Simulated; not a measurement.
# Al_B in BP (F-43m), charge +1

Wanted: the geometry of Al_B at charge +1 in BP (F-43m), and the states that it brings. We take a cell of 54 host atoms with 1 B taken out and 1 Al put in.

Program: an electronic-structure code. Level of theory: plane-wave PAW DFT, r2SCAN; relaxation and single points of a defect supercell at fixed charge in a uniform background. Results are calculated unless marked as measured.

## (1) Set-up

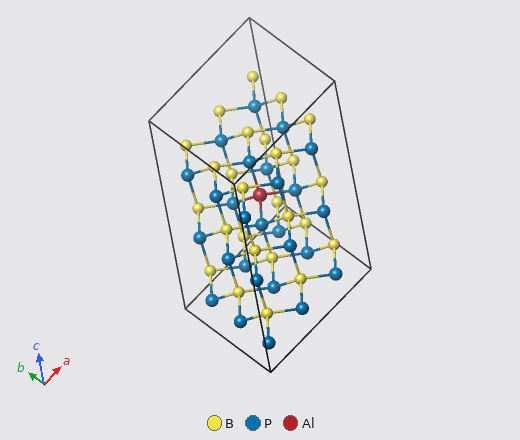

Start, viewed slightly off an axis; boron yellow, phosphorus blue, aluminium red.

The cell holds 54 atoms: 26 B, 27 P and 1 Al. Its edges and angles: a = 9.623 Å, b = 9.623 Å, c = 9.623 Å, α = 60.0°, β = 60.0°, γ = 60.0°. It derives from BP (space group F-43m). Nearest the centre at fractional (0.667, 0.333, 0.667): Al47 at 0.00 Å, P22 at 1.96 Å, P40 at 1.96 Å, P24 at 1.96 Å, P28 at 1.96 Å, B41 at 3.21 Å, B35 at 3.21 Å, B29 at 3.21 Å. The cell carries charge +1.

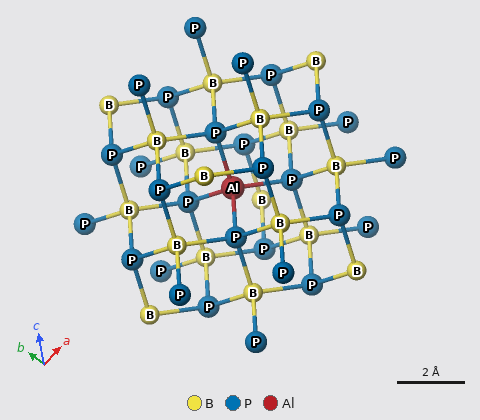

The atoms within 5 Å of the centre.

Screening for the image-charge correction: ε∞ = 9.31, ε0 = 9.42, computed on the host (DFPT, PBEsol, on the r2SCAN cell), and a cell off the functional's own equilibrium shifts the ionic part.

The cell's shortest repeat is 9.6 Å.

The total moment is held at 1 μB.

## (2) Relaxation, r2SCAN

Each atom starts 0.05 Å or so off its site in a random direction: a symmetric start keeps its symmetry, and would miss off-centre moves and Jahn–Teller distortions. Forces are taken on a 2×2×2 shifted mesh. The cell holds 1 electron fewer than the neutral one, with a uniform background that keeps it neutral on the whole. The electron count is odd, so at least one spin is unpaired; this run locks the moment at 1 μB.

The input, qp1_M1.relax/input.yaml:

```yaml
crystal:
  lattice:
    - [0.0, 6.80455623, 6.80455623]
    - [6.80455623, 0.0, 6.80455623]
    - [6.80455623, 6.80455623, 0.0]
  atoms:
    - { symbol: B, position: [0.0, 0.0, 0.0] }
    - { symbol: P, position: [0.25, 0.25, 0.25] }
    - { symbol: B, position: [0.0, 0.0, 0.33333333] }
    - { symbol: P, position: [0.25, 0.25, 0.58333333] }
    - { symbol: B, position: [0.0, 0.0, 0.66666667] }
    - { symbol: P, position: [0.25, 0.25, 0.91666667] }
    - { symbol: B, position: [0.0, 0.33333333, 0.0] }
    - { symbol: P, position: [0.25, 0.58333333, 0.25] }
    - { symbol: B, position: [0.0, 0.33333333, 0.33333333] }
    - { symbol: P, position: [0.25, 0.58333333, 0.58333333] }
    - { symbol: B, position: [0.0, 0.33333333, 0.66666667] }
    - { symbol: P, position: [0.25, 0.58333333, 0.91666667] }
    - { symbol: B, position: [0.0, 0.66666667, 0.0] }
    - { symbol: P, position: [0.25, 0.91666667, 0.25] }
    - { symbol: B, position: [0.0, 0.66666667, 0.33333333] }
    - { symbol: P, position: [0.25, 0.91666667, 0.58333333] }
    - { symbol: B, position: [0.0, 0.66666667, 0.66666667] }
    - { symbol: P, position: [0.25, 0.91666667, 0.91666667] }
    - { symbol: B, position: [0.33333333, 0.0, 0.0] }
    - { symbol: P, position: [0.58333333, 0.25, 0.25] }
    - { symbol: B, position: [0.33333333, 0.0, 0.33333333] }
    - { symbol: P, position: [0.58333333, 0.25, 0.58333333] }
    - { symbol: B, position: [0.33333333, 0.0, 0.66666667] }
    - { symbol: P, position: [0.58333333, 0.25, 0.91666667] }
    - { symbol: B, position: [0.33333333, 0.33333333, 0.0] }
    - { symbol: P, position: [0.58333333, 0.58333333, 0.25] }
    - { symbol: B, position: [0.33333333, 0.33333333, 0.33333333] }
    - { symbol: P, position: [0.58333333, 0.58333333, 0.58333333] }
    - { symbol: B, position: [0.33333333, 0.33333333, 0.66666667] }
    - { symbol: P, position: [0.58333333, 0.58333333, 0.91666667] }
    - { symbol: B, position: [0.33333333, 0.66666667, 0.0] }
    - { symbol: P, position: [0.58333333, 0.91666667, 0.25] }
    - { symbol: B, position: [0.33333333, 0.66666667, 0.33333333] }
    - { symbol: P, position: [0.58333333, 0.91666667, 0.58333333] }
    - { symbol: B, position: [0.33333333, 0.66666667, 0.66666667] }
    - { symbol: P, position: [0.58333333, 0.91666667, 0.91666667] }
    - { symbol: B, position: [0.66666667, 0.0, 0.0] }
    - { symbol: P, position: [0.91666667, 0.25, 0.25] }
    - { symbol: B, position: [0.66666667, 0.0, 0.33333333] }
    - { symbol: P, position: [0.91666667, 0.25, 0.58333333] }
    - { symbol: B, position: [0.66666667, 0.0, 0.66666667] }
    - { symbol: P, position: [0.91666667, 0.25, 0.91666667] }
    - { symbol: B, position: [0.66666667, 0.33333333, 0.0] }
    - { symbol: P, position: [0.91666667, 0.58333333, 0.25] }
    - { symbol: B, position: [0.66666667, 0.33333333, 0.33333333] }
    - { symbol: P, position: [0.91666667, 0.58333333, 0.58333333] }
    - { symbol: Al, position: [0.66666667, 0.33333333, 0.66666667] }
    - { symbol: P, position: [0.91666667, 0.58333333, 0.91666667] }
    - { symbol: B, position: [0.66666667, 0.66666667, 0.0] }
    - { symbol: P, position: [0.91666667, 0.91666667, 0.25] }
    - { symbol: B, position: [0.66666667, 0.66666667, 0.33333333] }
    - { symbol: P, position: [0.91666667, 0.91666667, 0.58333333] }
    - { symbol: B, position: [0.66666667, 0.66666667, 0.66666667] }
    - { symbol: P, position: [0.91666667, 0.91666667, 0.91666667] }
  host:
    repeats: [3, 3, 3]
    atoms:
      - { symbol: B, position: [0.0, 0.0, 0.0] }
      - { symbol: P, position: [0.75, 0.75, 0.75] }
total_charge: 1
basis:
  ecutwfc: 500
  xc_grid: 2
hamiltonian:
  xc: r2scan
  pseudopotentials: { kind: paw, paw: { folder: soft_1 } }
kpoints:
  mp_grid: { grid: [2, 2, 2], shift: [0.5, 0.5, 0.5] }
magnetization:
  spin_polarized: true
  initial_magnetization: 1
  spin_locking: { lock_magnetization: hard }
scf:
  occupations: { method: fixed }
  max_iter: 100
output:
  forces: true
  charged_corrections:
    epsilon: 9.31
    static_epsilon: 9.42
    defect_position: [0.666667, 0.333333, 0.666667]
relax:
  f_tol: 0.02
  max_steps: 80
  random_displacement: { amplitude: 0.05, seed: 569 }
checkpoint:
  write: "../qp1_M1.relax.run"
  compress: false
  write_wavefunctions: true
  write_every: 100000
```

Run with:

```bash
dft run input.yaml --threads 4 --pin off --max-ram 7536MiB --backend cpu --events-out ev --progress --plain --runs-dir out
```

Numbers of over 12 decimals in the logs are rounded to 6 here.

The program printed:

```text
[... repeated set-up lines and file paths are left out, and long positions are rounded to six places ...]
Warning: This run holds its total moment fixed (magnetization.spin_locking.lock_magnetization: hard) and mixes its density by anderson or broyden (scf.mixing.algorithm, typed or taken by auto). [...]
Engine: dft, aarch64-unknown-linux-gnu
Pseudopotentials: kind: paw
Pseudopotential: B, paw, valence charge 3, recommended cutoff 500 eV (meta_gga), soft_1/B.paw
Pseudopotential: P, paw, valence charge 5, recommended cutoff 500 eV (meta_gga), soft_1/P.paw
Pseudopotential: Al, paw, valence charge 3, recommended cutoff 500 eV (meta_gga), soft_1/Al.paw
Functional definition: r2SCAN
  parameter k0 = 0.174
  parameter k1 = 0.065
  parameter a1 = 4.9479
  exchange = r2scan_x(k0 = k0, k1 = k1, a1 = a1)
  correlation = r2scan_c
Crystal: 54 atoms, lattice volume = 630.129 Å³
Basis set: ecut = 500 eV, 16049 PW (Γ), exchange–correlation on 144×144×144 points (8 copies of the dense FFT grid, shifted against one another)
Bands: 162, of which v1, the nominal top of the filled ones, is band 108 counted from 1 (107 counted from 0)
Symmetry: 1 space group operations
k-points: 4 of 8 (time reversal used)
Non-local potential: B, projectors of the file, l = 0: 2, l = 1: 2, l = 2: 1
Non-local potential: P, projectors of the file, l = 0: 2, l = 1: 2, l = 2: 1
Non-local potential: Al, projectors of the file, l = 0: 2, l = 1: 2, l = 2: 1
PAW form: soft (Blöchl's): semilocal exchange-correlation on the pseudo side does not see the compensation charge
PAW frozen core: B, regenerated for the run's functional (the file was generated under x = pbe(κ = 0.804, μ = 0.219515), c = pbe(β = 0.066725))
PAW frozen core: P, regenerated for the run's functional (the file was generated under x = pbe(κ = 0.804, μ = 0.219515), c = pbe(β = 0.066725))
PAW frozen core: Al, regenerated for the run's functional (the file was generated under x = pbe(κ = 0.804, μ = 0.219515), c = pbe(β = 0.066725))
PAW one-centre angular grid: B, 302 points (default); XC on 223 of its mesh's 2233 points in the sphere
PAW one-centre angular grid: P, 302 points (default); XC on 160 Gauss nodes
PAW one-centre angular grid: Al, 302 points (default); XC on 160 Gauss nodes
Initial density: superposition of atomic densities (chi_scale 0.1, normalization cell, long waves kept (reshape's long-wave potential 0.06 eV rms))
Starting moments: Σ|m| = 1 μB on 54 of 54 sites
Initial wavefunctions: pseudopotential atomic-orbital guess
Functional: x = r2scan, c = r2scan; τ floored in thin density (d = 2e-4 eV/Å³)
SCF iter   1: F=—  HF=-25146.701582 eV  |F-HF|=—  |Δ(HF+E_count)|=         —  Δρ=4.27e-2 (↑4.27e-2 ↓4.17e-2)  dr2=4.80e1  dr2_τ=1.35e0  dr2_m=3.48e-3  M=1.000 μB ∫|m|=1.001 μB  β_m=1.20  ethr=3.10e-3  ⟨swp⟩=7.0  Hψ=4736  notcnv=0  defer=404
preconditioner: auto → Resta (q_TF=auto, 2.281 Å⁻¹)  ε∞=4.5  [insulator: Δε(μ)=0.134 eV  Ē_g=11.657 eV  n_scr=136 (ndim 8)  ℏωp=21.7 eV  f_vac=0.000  ε∞_Penn≈4.5]
spin=Collinear: Resta preconditioning applied to the charge; magnetization (m = ρ↑ − ρ↓) channel mixes plain (no charge-response kernel on spin).
SCF iter   2: F=—  HF=-25140.382977 eV  |F-HF|=—  |Δ(HF+E_count)|=    6.32e0  Δρ=2.96e-2 (↑2.96e-2 ↓2.94e-2)  dr2=2.21e1  dr2_τ=4.84e-2  dr2_m=1.17e-4  M=1.000 μB ∫|m|=1.055 μB  β_m=1.20  ethr=3.10e-3  ⟨swp⟩=2.0  Hψ=2014  notcnv=0  defer=407  κ⁻¹=1.0e0(r=1)
SCF iter   3: F=—  HF=-25137.198136 eV  |F-HF|=—  |Δ(HF+E_count)|=    3.18e0  Δρ=1.02e-2 (↑1.01e-2 ↓1.02e-2)  dr2=2.41e0  dr2_τ=9.55e-3  dr2_m=2.40e-4  M=1.000 μB ∫|m|=1.090 μB  β_m=1.20  ethr=3.10e-3  ⟨swp⟩=3.4  Hψ=1851  notcnv=0  defer=413  κ⁻¹=6.2e-2(r=2)
SCF iter   4: F=—  HF=-25137.115190 eV  |F-HF|=—  |Δ(HF+E_count)|=   8.29e-2  Δρ=4.98e-3 (↑4.98e-3 ↓4.96e-3)  dr2=6.62e-1  dr2_τ=1.78e-3  dr2_m=1.83e-5  M=1.000 μB ∫|m|=1.061 μB  β_m=1.20  ethr=1.12e-3  ⟨swp⟩=3.0  Hψ=1571  notcnv=0  defer=419  κ⁻¹=6.9e-3(r=3)
SCF iter   5: F=—  HF=-25137.088240 eV  |F-HF|=—  |Δ(HF+E_count)|=   2.69e-2  Δρ=9.62e-4 (↑9.36e-4 ↓9.62e-4)  dr2=1.47e-2  dr2_τ=4.02e-4  dr2_m=8.34e-5  M=1.000 μB ∫|m|=1.042 μB  β_m=1.20  ethr=3.08e-4  ⟨swp⟩=3.0  Hψ=1792  notcnv=0  defer=420  κ⁻¹=1.5e-4(r=4)
SCF iter   6: F=—  HF=-25137.092969 eV  |F-HF|=—  |Δ(HF+E_count)|=   4.73e-3  Δρ=6.71e-4 (↑6.71e-4 ↓6.64e-4)  dr2=5.54e-3  dr2_τ=1.58e-4  dr2_m=2.84e-6  M=1.000 μB ∫|m|=1.055 μB  β_m=1.20  ethr=6.82e-6  ⟨swp⟩=2.8  Hψ=1349  notcnv=0  defer=420  κ⁻¹=5.6e-5(r=5)
SCF iter   7: F=—  HF=-25137.095897 eV  |F-HF|=—  |Δ(HF+E_count)|=   2.93e-3  Δρ=1.47e-4 (↑1.47e-4 ↓1.33e-4)  dr2=3.99e-4  dr2_τ=4.44e-6  dr2_m=1.25e-5  M=1.000 μB ∫|m|=1.061 μB  β_m=1.20  ethr=2.58e-6  ⟨swp⟩=3.0  Hψ=2172  notcnv=0  defer=420  κ⁻¹=5.4e-6(r=6)
SCF iter   8: F=—  HF=-25137.096021 eV  |F-HF|=—  |Δ(HF+E_count)|=   1.24e-4  Δρ=8.03e-5 (↑7.54e-5 ↓8.03e-5)  dr2=1.18e-4  dr2_τ=7.28e-7  dr2_m=4.17e-7  M=1.000 μB ∫|m|=1.054 μB  β_m=1.20  ethr=1.86e-7  ⟨swp⟩=2.0  Hψ=1555  notcnv=0  defer=420  κ⁻¹=3.4e-6(r=7)
SCF iter   9: F=—  HF=-25137.096061 eV  |F-HF|=—  |Δ(HF+E_count)|=   4.02e-5  Δρ=1.88e-5 (↑1.88e-5 ↓1.75e-5)  dr2=4.84e-6  dr2_τ=2.12e-7  dr2_m=5.01e-7  M=1.000 μB ∫|m|=1.053 μB  β_m=1.20  ethr=4.65e-9  ⟨swp⟩=3.0  Hψ=4466  notcnv=0  κ⁻¹=2.7e-7(r=8)
SCF iter  10: F=-25137.096060 eV  HF=-25137.096061 eV  |F-HF|=1.83e-6  |Δ(HF+E_count)|=   3.50e-7  Δρ=8.62e-6 (↑8.49e-6 ↓8.62e-6)  dr2=1.28e-6  dr2_τ=1.07e-7  dr2_m=1.77e-8  M=1.000 μB ∫|m|=1.054 μB  ethr=2.25e-9  ⟨swp⟩=4.0  Hψ=3305  notcnv=0
SCF 1 converged in 10 iterations: F = -25137.096060 eV  dr2 = 1.28e-6
  greatest PAW one-centre occupation: 0.780 electrons in one spin orbital (limit 2), on the P atom at site 27 (counted from 0), in its partial waves of l = 0
relax step   1: F+E_penalty+E_count = -25137.09605950 eV  Δ(F+E_penalty+E_count) = +0.000e0 eV  max|allowed force component| = 4.966e0 eV/Å  Δτ_max = 0.0000 Å  (10 SCF iters, dr2 threshold 1.00e-5 eV, accepted)
[... the SCF cycles and remarks between the steps are left out from here to the last step ...]
relax step   2: F+E_penalty+E_count = -25140.74813347 eV  Δ(F+E_penalty+E_count) = -3.652e0 eV  max|allowed force component| = 1.129e0 eV/Å  Δτ_max = 0.1964 Å  (8 SCF iters, dr2 threshold 1.00e-4 eV, accepted)
relax step   3: F+E_penalty+E_count = -25141.17603425 eV  Δ(F+E_penalty+E_count) = -4.279e-1 eV  max|allowed force component| = 1.675e-1 eV/Å  Δτ_max = 0.0495 Å  (6 SCF iters, dr2 threshold 7.97e-5 eV, accepted)
[...]
SCF iter   2: F=—  HF=-25141.181522 eV  |F-HF|=—  |Δ(HF+E_count)|=   4.81e-5  Δρ=9.87e-5 (↑6.13e-5 ↓9.87e-5)  dr2=2.05e-4  dr2_τ=2.23e-7  dr2_m=2.42e-6  M=1.000 μB ∫|m|=1.070 μB  β_m=1.20  ethr=1.22e-7  ⟨swp⟩=2.2  Hψ=2043  notcnv=0  defer=386  κ⁻¹=1.0e0(r=1)
SCF iter   3: F=—  HF=-25141.181477 eV  |F-HF|=—  |Δ(HF+E_count)|=   4.47e-5  Δρ=4.85e-5 (↑4.85e-5 ↓2.02e-5)  dr2=2.48e-5  dr2_τ=1.63e-7  dr2_m=1.55e-6  M=1.000 μB ∫|m|=1.070 μB  β_m=1.20  ethr=9.52e-8  ⟨swp⟩=2.2  Hψ=1689  notcnv=0  defer=385  κ⁻¹=1.2e-1(r=2)
SCF iter   4: F=—  HF=-25141.181278 eV  |F-HF|=—  |Δ(HF+E_count)|=   1.99e-4  Δρ=1.69e-5 (↑1.69e-5 ↓1.10e-5)  dr2=4.35e-6  dr2_τ=1.48e-8  dr2_m=3.06e-7  M=1.000 μB ∫|m|=1.070 μB  β_m=1.20  ethr=1.15e-8  ⟨swp⟩=2.1  Hψ=1644  notcnv=0  defer=385  κ⁻¹=1.5e-2(r=3)
SCF iter   5: F=—  HF=-25141.181279 eV  |F-HF|=—  |Δ(HF+E_count)|=   9.22e-7  Δρ=9.39e-6 (↑6.47e-6 ↓9.39e-6)  dr2=1.02e-6  dr2_τ=2.73e-9  dr2_m=4.64e-8  M=1.000 μB ∫|m|=1.070 μB  β_m=1.20  ethr=2.02e-9  ⟨swp⟩=2.9  Hψ=1840  notcnv=0  defer=385  κ⁻¹=3.0e-3(r=4)
SCF iter   6: F=—  HF=-25141.181279 eV  |F-HF|=—  |Δ(HF+E_count)|=   2.04e-7  Δρ=2.29e-6 (↑1.82e-6 ↓2.29e-6)  dr2=6.58e-8  dr2_τ=3.64e-10  dr2_m=2.84e-9  M=1.000 μB ∫|m|=1.070 μB  β_m=1.20  ethr=4.65e-11  ⟨swp⟩=3.0  Hψ=4509  notcnv=0  κ⁻¹=4.2e-4(r=5)
SCF iter   7: F=-25141.181279 eV  HF=-25141.181279 eV  |F-HF|=3.89e-9  |Δ(HF+E_count)|=   3.25e-8  Δρ=1.16e-6 (↑1.16e-6 ↓1.15e-6)  dr2=2.49e-8  dr2_τ=9.03e-11  dr2_m=9.14e-11  M=1.000 μB ∫|m|=1.070 μB  ethr=3.06e-11  ⟨swp⟩=4.0  Hψ=3428  notcnv=0
SCF 11 converged in 7 iterations: F = -25141.181279 eV  dr2 = 2.49e-8
relax step  11: F+E_penalty+E_count = -25141.18127893 eV  Δ(F+E_penalty+E_count) = -1.253e-6 eV  max|allowed force component| = 1.245e-2 eV/Å  Δτ_max = 0.0011 Å  (7 SCF iters, accepted)
NSCF: frozen V_eff on 4 k-points
the band table was solved once a step of the walk had ended and its energy, with any forces and stress, was formed, with the checks that follow a solve (7950 applications of the Hamiltonian). They found nothing against the state; [...]
iter 1 solved again at ethr=1.16e-11 eV; its pass at ethr=3.10e-3 eV (dr2=2.49e-8 eV) is discarded
SCF iter   1: F=—  HF=-25141.181279 eV  |F-HF|=—  |Δ(HF+E_count)|=         —  Δρ=1.16e-6 (↑1.16e-6 ↓1.15e-6)  dr2=2.49e-8  dr2_τ=9.03e-11  dr2_m=9.10e-11  M=1.000 μB ∫|m|=1.070 μB  β_m=1.20  ethr=1.16e-11  ⟨swp⟩=1.0  Hψ=3624  notcnv=0
SCF iter   2: F=-25141.181279 eV  HF=-25141.181279 eV  |F-HF|=3.28e-9  |Δ(HF+E_count)|=   3.04e-9  Δρ=8.69e-7 (↑8.67e-7 ↓8.69e-7)  dr2=1.37e-8  dr2_τ=4.67e-11  dr2_m=3.58e-12  M=1.000 μB ∫|m|=1.070 μB  ethr=1.16e-11  ⟨swp⟩=2.2  Hψ=2190  notcnv=0
SCF 12 converged in 2 iterations: F = -25141.181279 eV  dr2 = 1.37e-8
NSCF: frozen V_eff on 4 k-points
the band table was solved once a step of the walk had ended and its energy, with any forces and stress, was formed, with the checks that follow a solve (4892 applications of the Hamiltonian). They found nothing against the state; [...]
SCF converged after 2 iterations
Stability not checked: this state was not tested for a lower state beside it, because the mixer in use, unlike msr1, does not test its closes by its own steps (another_mixer; see scf.mixing.algorithm and scf.lower_state_search)
Magnetization: 1.0000 μB (108.0000 up, 107.0000 down)
Absolute magnetization: 1.0718 μB (∫|ρ↑−ρ↓|, with the PAW one-centre terms)
Spin contamination: 0.0008 ħ² per cell (⟨S²⟩ above its minimum at these occupations)
Per-site moments (μB) at R_I (Å): [(0.00621154, 0.807411), (0.018035, 0.800276), (0.00627609, 0.807691), [... 51 left out ...]
Free energy (F): -25141.181279 eV
Harris-Foulkes:  -25141.181279 eV  (|F-HF|=3.28e-9)
Internal energy: -25141.181279 eV  (E = F + TS)
E sigma→0 (E₀):  -25141.181279 eV
Fermi energy:    9.296830 (↑ 9.231086, ↓ 9.296830) eV
--- Per-component energies (eV) ---
  E_band       = 530.634693
  E_kinetic    = 3236.307732
  E_local      = -1645.211790  (includes V_loc(G=0)·N_el)
  E_nonlocal   = 1054.221323
  E_hartree    = 479.364863
  E_xc         = -2740.709438
  E_vxc        = -2927.797021  (∫ρ·V_xc dr)
  E_paw        = -17828.491033  (= ΣΔE_a)
  E_vpaw       = -277.930344  (= ΣTr[D̂ρ^β])
  E_aug_tail   = 0.000008  (compensation charges beyond the density's cutoff)
  E_vtau       = 132.315023  (kinetic-family band-sum trace: ∫τ·v_τ [+ j·A + Jᵃ·Aᵃ] dr)
  E_ewald      = -7693.670597
  E_core_change = -2.992347  (= ΣΔE_core)
  E_smearing   = -0.000000  (= −TS)
  E_closure    = 0.000000  (closes the sum)
  E_deformation_potential = 16.426192  (in the stress; not in F)
  Σ components = -25141.181279   (vs F -25141.181279, Δ=0.00e0)
--- Forces (eV/Å), atoms counted from 1 ---
  atom   1  B     -0.00081593     0.00119708     0.00040461
  atom   2  P      0.00189206    -0.00107903    -0.00170153
  [... 19 atoms left out ...]
  atom  22  P      0.00306225    -0.00284948     0.00183635
  [... 1 atom left out ...]
  atom  24  P      0.00200931    -0.00698193     0.00230164
  atom  25  B     -0.00217085     0.00372001    -0.00037517
  [... 2 atoms left out ...]
  atom  28  P      0.00528484    -0.00460143    -0.00024822
  atom  29  B     -0.00566883     0.00176255    -0.00046592
  [... 5 atoms left out ...]
  atom  35  B     -0.00198767     0.00281726     0.00117231
  [... 4 atoms left out ...]
  atom  40  P      0.00853708    -0.00897347    -0.00540812
  atom  41  B     -0.00226921    -0.00151626    -0.00050927
  [... 3 atoms left out ...]
  atom  45  B     -0.00348182     0.00144593    -0.00323935
  [... 1 atom left out ...]
  atom  47  Al    -0.00596015     0.01248077     0.00407957
  [... 7 atoms left out ...]
  max |Σ_I F_I| component: 2.75e-3 eV/Å
--- Charged-cell corrections in eV (Makov–Payne, q = +1.000 e, ε = 9.420) ---
  F (periodic)     = -25141.181279  (uncorrected; the corrections below are reported, never added to it)
  E_corr1          = +0.257494  (monopole, q²α_M/2εL)
  F Makov-Payne    = -25140.923785  (F + E_corr1; no measured alignment; for a localised charge, not one spread in a band: unchecked)
  no potential alignment in this run, which stands beside a crystal: run the host's input off dft write-host-input, and read the two finished runs by dft place-levels (neither reads a slab, a wire or a sheet, whose cell leaves a vacuum)
--- Band table (eV; the first three rows and the last of 8) ---
  k-point 0 ↑: bands = ["-6.8690", "-5.8475", "-5.2417", "-5.2358", [... 154 left out ...] "15.3333", "15.7938", "15.7988", "15.8482"]
  k-point 1 ↑: bands = ["-6.5285", "-6.1799", "-5.8280", "-5.5488", [... 154 left out ...] "15.6179", "15.8249", "15.8309", "15.8809"]
  [... further k-points left out ...]
--- Relaxed structure (11 steps of the walk, 10 accepted, 0 SCFs on fresh bases) ---
  F+E_penalty+E_count = -25141.18127893 eV   max|allowed force component| = 1.245e-2 eV/Å
  atoms:
    - { symbol: B, position: [0.000319, 0.000852, -0.000771] }
    - { symbol: P, position: [0.250621, 0.251165, 0.248888] }
    [... 19 atoms left out ...]
    - { symbol: P, position: [0.574768, 0.241619, 0.573207] }
    [... 1 atom left out ...]
    - { symbol: P, position: [0.574455, 0.241100, 0.945677] }
    - { symbol: B, position: [0.329187, 0.334967, 0.002006] }
    [... 2 atoms left out ...]
    - { symbol: P, position: [0.574475, 0.613929, 0.572759] }
    - { symbol: B, position: [0.329377, 0.334446, 0.665808] }
    [... 5 atoms left out ...]
    - { symbol: B, position: [0.329148, 0.670789, 0.666268] }
    [... 4 atoms left out ...]
    - { symbol: P, position: [0.947686, 0.241000, 0.572631] }
    - { symbol: B, position: [0.666899, -0.003163, 0.665820] }
    [... 3 atoms left out ...]
    - { symbol: B, position: [0.666889, 0.334450, 0.328243] }
    [... 1 atom left out ...]
    - { symbol: Al, position: [0.666903, 0.334475, 0.665828] }
    [... 7 atoms left out ...]
```

Wall time 8.2 min (4 threads of Arm Neoverse V2, shared host); peak memory 3.5 GiB.

(Continued in part 2 of 2.)

[Logs are printed without paths, hosts, clocks, repeated set-up lines and the standing remarks that a program may print on its own settings, such as how far it seeks lower states.]

[Hosts, paths, dates, database ids (printed as entryN), source tags and the programs' standing remarks are cut or masked in the printed files.]

[A defect's name tells the site on which it was built; relaxed atoms can leave that site.]

[For some hosts the program warned that the k-mesh of the response run may be too coarse for force constants and the static dielectric constant; such warnings are not shown here.]
